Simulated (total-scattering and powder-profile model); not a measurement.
# Lines and peaks in the powder pattern of BaC₆

BaC₆ (space group P6₃/mmc, No. 194), a = 4.316 Å and c = 10.684 Å (computed by DFT). The scan is simulated, not measured: kinematic lines for Cu Kα₁ radiation, an instrument's peak width, crystallites of 60 nm and a microstrain of 0.05 %, a background and counting noise; each point is the mean of five steps.

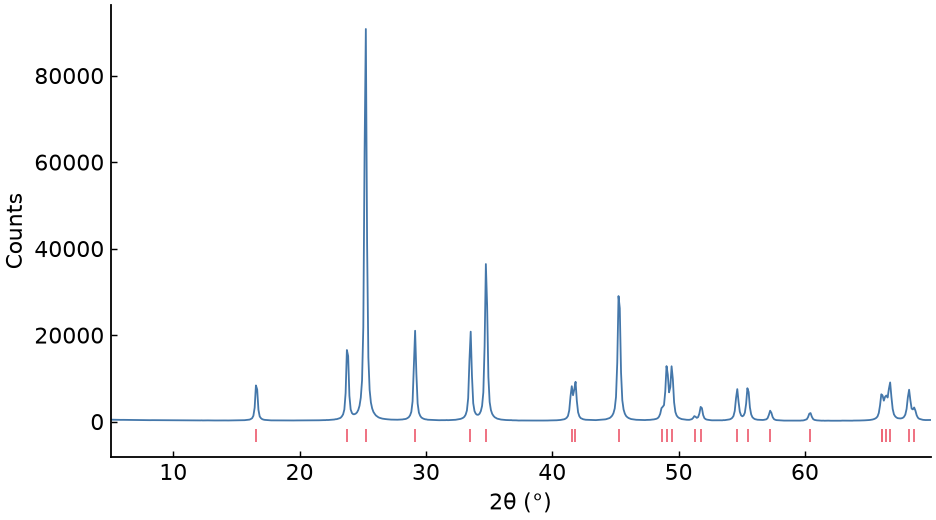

The ticks mark the lines that reach 0.4 % of the strongest; all 20 that reach 3 % of the strongest form maxima of their own. The highest peak, at 25.22°, is (101) with d = 3.528 Å.
